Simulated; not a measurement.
# Al2Pt (Fm-3m): vibrational entropy S against temperature, fitted and tested on a withheld row

The database entry behind the starting cell differs from later determinations by our own check (0.1 to 0.3 % short, probably kX units), so it need not match the best structure at ambient conditions.

System: Al2Pt (Fm-3m), 2 Al and 1 Pt in the cell. Cell as run: a = 4.169, b = 4.169, c = 4.169 Å, angles 60.0, 60.0, 60.0°, 3 atoms. From the study “Lattice dynamics of Al2Pt (Fm-3m)”.

Method: DFT PBEsol, scalar-relativistic, plane waves, PAW; PAW set soft_1. Settings shared by all rows: cutoff 420 eV, 12×12×12 k-mesh, 4×4×4 q-mesh, Methfessel-Paxton occupations, smearing width 0.2 eV, PAW set soft 1. The program's warnings: phonon interpolation lacks quadrupole term. Spin-orbit coupling is left out, which can matter for the heavy elements here. These are harmonic frequencies at zero temperature: anharmonic shifts, linewidths and thermal expansion are left out.

Harmonic thermodynamic functions per atom, from the density of states. Interpolated from a 4×4×4 q mesh.

The table, with one value held back:

```tsv
temperature (K)	vibrational entropy S (J/mol-atom/K)
0	0.00
50	2.95
100	8.98
200	20.62
300	29.38
400	?
500	41.37
600	45.78
700	49.55
800	52.82
900	55.73
1000	58.33
```

What vibrational entropy S should the row at temperature = 400 K hold? Fit a suitable law to the other rows.

**Law.** At high temperature the harmonic entropy is S = 3R [ln(T/θ₀) + 1] + b/T², with kθ₀ the geometric mean of ħω, so S − 3R ln T is a straight line in 1/T² (3R = 24.943 J/(mol K), T in K). Only rows from 300 K up are used. In symbols, S − 3R ln T = c0 + c1 (10⁴/T²), with vibrational entropy S in J/mol-atom/K.

**Fit.** Least squares on 7 rows: the means are 0.0338953 for 10⁴/T² and -113.715 for S − 3R ln T; the sums about the means are Sxx = 0.00758787 and Sxy = 0.0811223. So c1 = Sxy/Sxx = 10.6911 and c0 = -113.715 − c1 × 0.0338953 = -114.078.

```tsv
temperature (K)	10⁴/T²	S − 3R ln T	computed	fit	computed − fit
300	0.11111	-112.8917	29.38	29.382	-0.002
500	0.04	-113.6435	41.37	41.363	0.007
600	0.027778	-113.7812	45.78	45.780	0.000
700	0.020408	-113.8562	49.55	49.546	0.004
800	0.015625	-113.9169	52.82	52.826	-0.006
900	0.012346	-113.9449	55.73	55.729	0.001
1000	0.01	-113.9729	58.33	58.332	-0.002
```

The intercept is 3R (1 − ln θ₀), so θ₀ = exp(1 − c0/3R) = 263 K, or 183 cm⁻¹.

**Prediction.** At temperature = 400 K, 10⁴/T² = 0.0625, the fit gives S − 3R ln T = -113.4098, so the law predicts 36.038 J/mol-atom/K. The computed value is 36.04 J/mol-atom/K, within one unit of its last digit of the prediction. The row lies between fitted rows, so this is an interpolation.

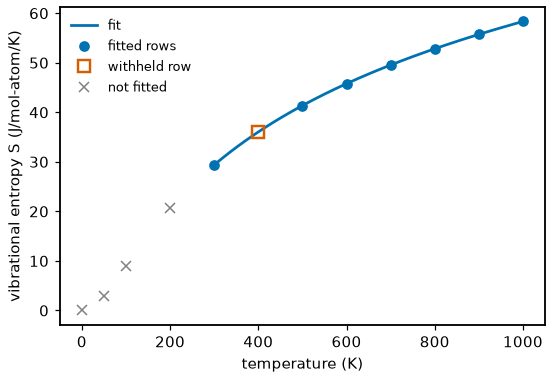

The rows, the fitted law and the withheld row.

Measured cost: 4.6 min on 4 threads of Arm Neoverse V2, shared host (DFPT phonons, PBEsol, Al2Pt, 3 atoms, k-mesh 12×12×12, cutoff 420 eV, q-mesh 4×4×4).

[Logs are printed without paths, hosts, clocks, repeated set-up lines and the standing remarks that a program may print on its own settings, such as how far it seeks lower states.]

[Hosts, paths, dates, database ids (printed as entryN), source tags and the programs' standing remarks are cut or masked in the printed files.]
